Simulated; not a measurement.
**Angle-resolved view of the (100) face of CsCl-type VRu (slab V3Ru4)**

Aim: the bands that angle-resolved photoemission would see on the (100) face of CsCl-type VRu (slab V3Ru4), and the vacuum level.

Method: DFT, PBEsol, plane-wave PAW, default files, scalar-relativistic, in the first sound run; inputs show where later runs differ.

## (1) Starting point

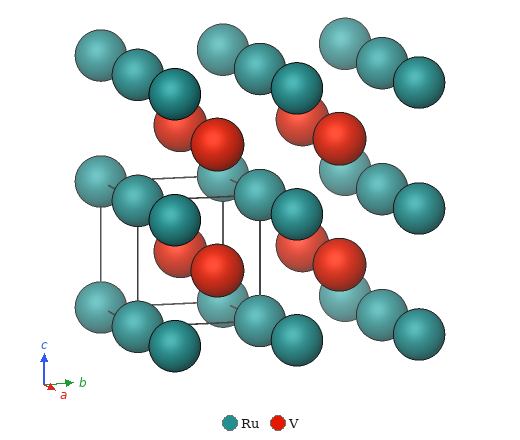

Start, viewed slightly off an axis; ruthenium teal, vanadium red. 2×2×2 cells are drawn. Some periodic images of atoms are drawn too.

## (2) The crystal that the slab is cut from

The crystal itself, as given and without relaxation, is the reference for what the surface changes.

Contents of input.yaml:

```yaml
crystal:
  lattice:
    - [2.99, 0.0, 0.0]
    - [0.0, 2.99, 0.0]
    - [0.0, 0.0, 2.99]
  atoms:
    - { symbol: Ru, position: [0.0, 0.0, 0.0], spin: 1.0 }
    - { symbol: V, position: [0.5, 0.5, 0.5], spin: 2.0 }
magnetization:
  spin_polarized: true
kpoints:
  mp_grid: { grid: [8, 8, 8] }
scf:
  occupations: { method: fermi_dirac, width: 0.05 }
  n_extra_bands: 4
hamiltonian:
  xc: pbesol
  pseudopotentials: { kind: paw }
output:
  forces: true
  stress: true
```

Command:

```
$ dft run input.yaml --threads 4 --pin off --max-ram 14336MiB --backend cpu --events-out ev --progress --plain --runs-dir out
```

Numbers of over 12 decimals in the logs are rounded to 6 here.

The log of the run:

```text
Warning: the band count 19 (scf.n_extra_bands) hosts the net moment |M| = 3.0000 μB (N_el = 29) but caps the reachable moment at 2·n_bands − N_el = 9.0000 μB, below the 20 bands that the automatic rule leaves for it — a moment growing past the seed, or the majority channel's smearing tail, pins there with fewer empty majority states than that count leaves; raise or omit scf.n_extra_bands unless the cap is intended
scf.n_extra_bands = 4 over 15 filled bands (N_el = 29.0): the run solves 19 bands
Engine: dft, aarch64-unknown-linux-gnu
Pseudopotentials: kind: paw
Pseudopotential: Ru, paw, valence charge 16, recommended cutoff 420 eV (normal), Ru.paw
Pseudopotential: V, paw, valence charge 13, recommended cutoff 420 eV (normal), V.paw
Functional definition: PBEsol
  exchange = pbesol_x
  correlation = pbesol_c
Crystal: 2 atoms, lattice volume = 26.731 Å³
Basis set: ecut = 420 eV, 485 PW (Γ), exchange–correlation on 40×40×40 points (8 copies of the dense FFT grid, shifted against one another)
Bands: 19, of which v1, the nominal top of the filled ones, is band 15 counted from 1 (14 counted from 0)
Symmetry: 48 space group operations
Space group: Pm-3m (ITA 221), of the structure as read, at distance tolerance 3.0e-5 Å
Magnetic group: BNS 221.92 (UNI 1594), of the structure as read, at distance tolerance 3.0e-5 Å
k-points: 35 of 512
Non-local potential: Ru, projectors of the file, l = 0: 3, l = 1: 2, l = 2: 2, l = 3: 1
Non-local potential: V, projectors of the file, l = 0: 3, l = 1: 2, l = 2: 3, l = 3: 1
PAW form: soft (Blöchl's): semilocal exchange-correlation on the pseudo side does not see the compensation charge
PAW frozen core: Ru, regenerated for the run's functional, and the local potential with it (the file was generated under x = pbe(κ = 0.804, μ = 0.219515), c = pbe(β = 0.066725))
PAW frozen core: V, regenerated for the run's functional, and the local potential with it (the file was generated under x = pbe(κ = 0.804, μ = 0.219515), c = pbe(β = 0.066725))
PAW one-centre angular grid: Ru, 590 points (default); XC on 64 Gauss nodes
PAW one-centre angular grid: V, 590 points (default); XC on 64 Gauss nodes
Initial density: superposition of atomic densities (chi_scale 0.1, normalization cell)
Starting moments: Σ|m| = 3 μB on 2 of 2 sites
Initial wavefunctions: pseudopotential atomic-orbital guess
Functional: x = pbesol(κ = 0.804, μ = 0.123457), c = pbesol(β = 0.046)
SCF iter   1: F=—  HF=-8704.844901 eV  |F-HF|=—  |Δ(HF+E_count)|=         —  Δρ=1.37e-1 (↑1.37e-1 ↓7.02e-2)  dr2=4.43e0  dr2_m=1.85e0  M=0.511 μB ∫|m|=0.532 μB  β_m=0.30  ethr=3.10e-3  ⟨swp⟩=5.0  Hψ=5111  notcnv=0
Mixer restart at iter 1: flushing history
preconditioner: auto → none  [metal: Δε(μ)=0.061 eV  Ē_g=5.474 eV  σ=0.050 eV  W_gap=0.30  n_scr=6 (ndim 8)  ℏωp=25.9 eV  f_vac=0.000  D(μ)=2.40/eV (n_scr^D=26)  sad-step TF]
SCF iter   2: F=—  HF=-8702.970899 eV  |F-HF|=—  |Δ(HF+E_count)|=    1.87e0  Δρ=8.91e-2 (↑8.91e-2 ↓5.01e-2)  dr2=1.83e0  dr2_m=8.52e-1  M=0.550 μB ∫|m|=0.576 μB  β_m=0.58  ethr=3.10e-3  ⟨swp⟩=2.4  Hψ=2676  notcnv=0
SCF iter   3: F=—  HF=-8702.237376 eV  |F-HF|=—  |Δ(HF+E_count)|=   7.34e-1  Δρ=2.12e-2 (↑2.12e-2 ↓1.12e-2)  dr2=1.62e-1  dr2_m=3.63e-2  M=0.461 μB ∫|m|=0.495 μB  β_m=0.54  ethr=3.10e-3  ⟨swp⟩=2.3  Hψ=2635  notcnv=0
SCF iter   4: F=—  HF=-8702.207498 eV  |F-HF|=—  |Δ(HF+E_count)|=   2.99e-2  Δρ=1.12e-2 (↑6.59e-3 ↓1.12e-2)  dr2=6.74e-2  dr2_m=8.94e-3  M=0.459 μB ∫|m|=0.512 μB  β_m=0.51  ethr=5.59e-4  ⟨swp⟩=2.7  Hψ=2916  notcnv=0
SCF iter   5: F=—  HF=-8702.222473 eV  |F-HF|=—  |Δ(HF+E_count)|=   1.50e-2  Δρ=5.88e-3 (↑4.49e-3 ↓5.88e-3)  dr2=3.71e-3  dr2_m=6.10e-3  M=0.377 μB ∫|m|=0.419 μB  β_m=0.76  ethr=2.33e-4  ⟨swp⟩=2.3  Hψ=2032  notcnv=0
SCF iter   6: F=—  HF=-8702.224874 eV  |F-HF|=—  |Δ(HF+E_count)|=   2.40e-3  Δρ=4.65e-3 (↑4.65e-3 ↓3.35e-3)  dr2=6.72e-4  dr2_m=3.85e-3  M=0.247 μB ∫|m|=0.274 μB  β_m=0.84  ethr=1.28e-5  ⟨swp⟩=2.0  Hψ=2368  notcnv=0
SCF iter   7: F=—  HF=-8702.225448 eV  |F-HF|=—  |Δ(HF+E_count)|=   5.74e-4  Δρ=7.65e-4 (↑7.20e-4 ↓7.65e-4)  dr2=4.45e-4  dr2_m=9.06e-6  M=-0.004 μB ∫|m|=0.004 μB  β_m=0.82  ethr=2.32e-6  ⟨swp⟩=2.4  Hψ=2661  notcnv=0
SCF iter   8: F=—  HF=-8702.225300 eV  |F-HF|=—  |Δ(HF+E_count)|=   1.48e-4  Δρ=5.86e-4 (↑5.86e-4 ↓4.34e-4)  dr2=1.88e-5  dr2_m=6.21e-5  M=0.026 μB ∫|m|=0.029 μB  β_m=0.85  ethr=1.54e-6  ⟨swp⟩=2.4  Hψ=2364  notcnv=0
SCF iter   9: F=—  HF=-8702.225305 eV  |F-HF|=—  |Δ(HF+E_count)|=   5.39e-6  Δρ=5.63e-5 (↑5.63e-5 ↓4.31e-5)  dr2=8.58e-8  dr2_m=5.86e-7  M=-0.003 μB ∫|m|=0.003 μB  β_m=0.93  ethr=6.50e-8  ⟨swp⟩=2.2  Hψ=2426  notcnv=0
[...]
SCF 1 converged in 13 iterations: F = -8702.225305 eV  dr2 = 5.71e-11
  greatest PAW one-centre occupation: 1.000 electrons in one spin orbital (limit 2), on the V atom at site 1 (counted from 0), in its partial waves of l = 0
Starting moments: Σ|m| = 6 μB on 2 of 2 sites
[...]
preconditioner: auto → none  [metal: Δε(μ)=0.013 eV  Ē_g=5.101 eV  σ=0.050 eV  W_gap=0.07  n_scr=6 (ndim 8)  ℏωp=25.9 eV  f_vac=0.000  D(μ)=1.84/eV (n_scr^D=18)  sad-step TF]
[...]
spin-set hold released at iteration 8 (site moments contracting): the magnetisation degrees of freedom join the quasi-Newton model from the next iteration; the mixer history was flushed
[...]
SCF iter  17: F=—  HF=-8702.225317 eV  |F-HF|=—  |Δ(HF+E_count)|=   1.19e-3  Δρ=7.93e-4 (↑5.76e-4 ↓7.93e-4)  dr2=2.11e-4  dr2_m=5.22e-5  M=0.006 μB ∫|m|=0.009 μB  β_m=0.91  ethr=3.39e-8  ⟨swp⟩=3.3  Hψ=3271  notcnv=0
SCF iter  18: F=—  HF=-8702.225168 eV  |F-HF|=—  |Δ(HF+E_count)|=   1.49e-4  Δρ=3.97e-4 (↑3.97e-4 ↓3.75e-4)  dr2=8.57e-6  dr2_m=3.51e-5  M=0.080 μB ∫|m|=0.086 μB  β_m=0.96  ethr=3.39e-8  ⟨swp⟩=2.8  Hψ=2791  notcnv=0
SCF iter  19: F=—  HF=-8702.225176 eV  |F-HF|=—  |Δ(HF+E_count)|=   7.71e-6  Δρ=5.35e-4 (↑5.35e-4 ↓2.98e-4)  dr2=3.78e-5  dr2_m=3.56e-5  M=-0.075 μB ∫|m|=0.084 μB  β_m=0.79  ethr=2.95e-8  ⟨swp⟩=3.0  Hψ=2901  notcnv=0
SCF iter  20: F=—  HF=-8702.225297 eV  |F-HF|=—  |Δ(HF+E_count)|=   1.21e-4  Δρ=1.20e-4 (↑9.86e-5 ↓1.20e-4)  dr2=1.91e-6  dr2_m=2.63e-6  M=-0.017 μB ∫|m|=0.020 μB  β_m=0.78  ethr=2.95e-8  ⟨swp⟩=2.8  Hψ=2621  notcnv=0
SCF iter  21: F=—  HF=-8702.225305 eV  |F-HF|=—  |Δ(HF+E_count)|=   8.09e-6  Δρ=2.87e-5 (↑2.87e-5 ↓2.26e-5)  dr2=1.93e-7  dr2_m=1.09e-7  M=-0.003 μB ∫|m|=0.004 μB  β_m=0.73  ethr=6.58e-9  ⟨swp⟩=2.2  Hψ=2382  notcnv=0
iter 22 did not close the SCF: its close was put off for a magnetic moment that had not settled (scf_convergence_deferred on its scf_iter line)
SCF iter  22: F=-8702.225305 eV  HF=-8702.225305 eV  |F-HF|=7.93e-9  |Δ(HF+E_count)|=   2.38e-7  Δρ=1.46e-5 (↑1.46e-5 ↓7.71e-6)  dr2=2.64e-8  dr2_m=2.18e-8  M=0.002 μB ∫|m|=0.002 μB  β_m=0.87  ethr=3.45e-10  ⟨swp⟩=3.0  Hψ=3085  notcnv=0
iter 23 did not close the SCF: its close was put off for a magnetic moment that had not settled (scf_convergence_deferred on its scf_iter line)
SCF iter  23: F=-8702.225305 eV  HF=-8702.225305 eV  |F-HF|=2.62e-9  |Δ(HF+E_count)|=   8.01e-8  Δρ=3.57e-6 (↑3.57e-6 ↓2.37e-6)  dr2=4.09e-9  dr2_m=9.26e-10  M=0.000 μB ∫|m|=0.000 μB  β_m=0.93  ethr=9.09e-11  ⟨swp⟩=1.0  Hψ=3830  notcnv=0
SCF iter  24: F=-8702.225305 eV  HF=-8702.225305 eV  |F-HF|=1.16e-10  |Δ(HF+E_count)|=   2.77e-9  Δρ=5.13e-7 (↑5.13e-7 ↓4.63e-7)  dr2=1.59e-10  dr2_m=2.04e-11  M=0.000 μB ∫|m|=0.000 μB  ethr=1.41e-11  ⟨swp⟩=1.2  Hψ=3594  notcnv=0
SCF 2 converged in 24 iterations: F = -8702.225305 eV  dr2 = 1.59e-10
WARN: the starting moments were not kept: the SCF closed with an absolute magnetisation of 1.6e-5 μB, where they sum to 3 μB in size (2 sites). That is at most 0.1 of that sum. Measured as dr2_m measures the in/out step, that magnetisation stands 1.7e-10 eV from none, at or under the dr2_threshold of 1.0e-7 eV: it is no larger than a step whose dr2_m would equal this threshold. The system may hold no moment; this SCF [...]
SCF converged after 13 iterations
Magnetization: -0.0000 μB (14.5000 up, 14.5000 down)
Absolute magnetization: 0.0000 μB (∫|ρ↑−ρ↓|, with the PAW one-centre terms)
Spin contamination: 0.0000 ħ² per cell (⟨S²⟩ above its minimum at these occupations)
Per-site moments (μB) at R_I (Å): [(2.5654586944850294e-7, 1.068134), (-1.3646361736211995e-5, 1.068134)]
Free energy (F): -8702.225305 eV
Harris-Foulkes:  -8702.225305 eV  (|F-HF|=5.28e-11)
Internal energy: -8702.198050 eV  (E = F + TS)
E sigma→0 (E₀):  -8702.211678 eV
Entropy (-TS):   -0.027256 eV (-13.628 meV/atom)
Fermi energy:    20.902172 eV
--- Per-component energies (eV) ---
  E_band       = -204.079607
  E_kinetic    = 850.329803
  E_local      = -2150.548893  (includes V_loc(G=0)·N_el)
  E_nonlocal   = 299.346484
  E_hartree    = 809.549103
  E_xc         = -319.452855
  E_vxc        = -404.194938  (∫ρ·V_xc dr)
  E_paw        = -4484.862859  (= ΣΔE_a)
  E_vpaw       = -418.110479  (= ΣTr[D̂ρ^β])
  E_aug_tail   = 0.000070  (compensation charges beyond the density's cutoff)
  E_ewald      = -3706.961879
  E_core_change = 0.402975  (= ΣΔE_core)
  E_smearing   = -0.027256  (= −TS)
  E_closure    = 0.000000  (closes the sum)
  Σ components = -8702.225305   (vs F -8702.225305, Δ=0.00e0)
--- Forces (eV/Å), atoms counted from 1 ---
  atom   1  Ru    -0.00000000    -0.00000000     0.00000000
  atom   2  V      0.00000000    -0.00000000     0.00000000
  max |Σ_I F_I| component: 1.93e-29 eV/Å
--- Stress (GPa, compression-positive) ---
       -5.013711       0.000000       0.000000
        0.000000      -5.013711       0.000000
       -0.000000       0.000000      -5.013711
  P = ⅓ Tr σ = -5.0137 GPa (-50.137 kbar)
```

Run time: 3.4 s. Hardware: 4 threads of Arm Neoverse V1, shared host; peak memory 0.33 GiB.

Reading the cycles: dr2 is the Hartree energy of the density residual (eV), the measure of convergence; HF is the Harris–Foulkes estimate of the energy, which meets the free energy F at convergence.

Numbers from this step:

| Property | Result |
| --- | --- |
| free energy | -8702.2253 eV |
| energy at zero smearing | -8702.2117 eV |
| smearing term TS | 0.02726 eV |
| Fermi energy | 20.90 eV |
| symmetry operations | 48 |
| pressure | -5.014 GPa |

At this lattice the functional leaves a pressure of -5.0 GPa, which narrows the bands against the functional's own equilibrium. The starting moments died away, so the state found is non-magnetic.

[end of part 1 of 4]

[Logs are printed without paths, hosts, clocks, repeated set-up lines and the standing remarks that a program may print on its own settings, such as how far it seeks lower states.]

[Hosts, paths, dates, database ids (printed as entryN), source tags and the programs' standing remarks are cut or masked in the printed files.]

[Maps of the electrostatic potential energy from the program leave out the sawtooth potential of an applied field or a dipole correction, so their vacuum need not be flat; work functions include it.]
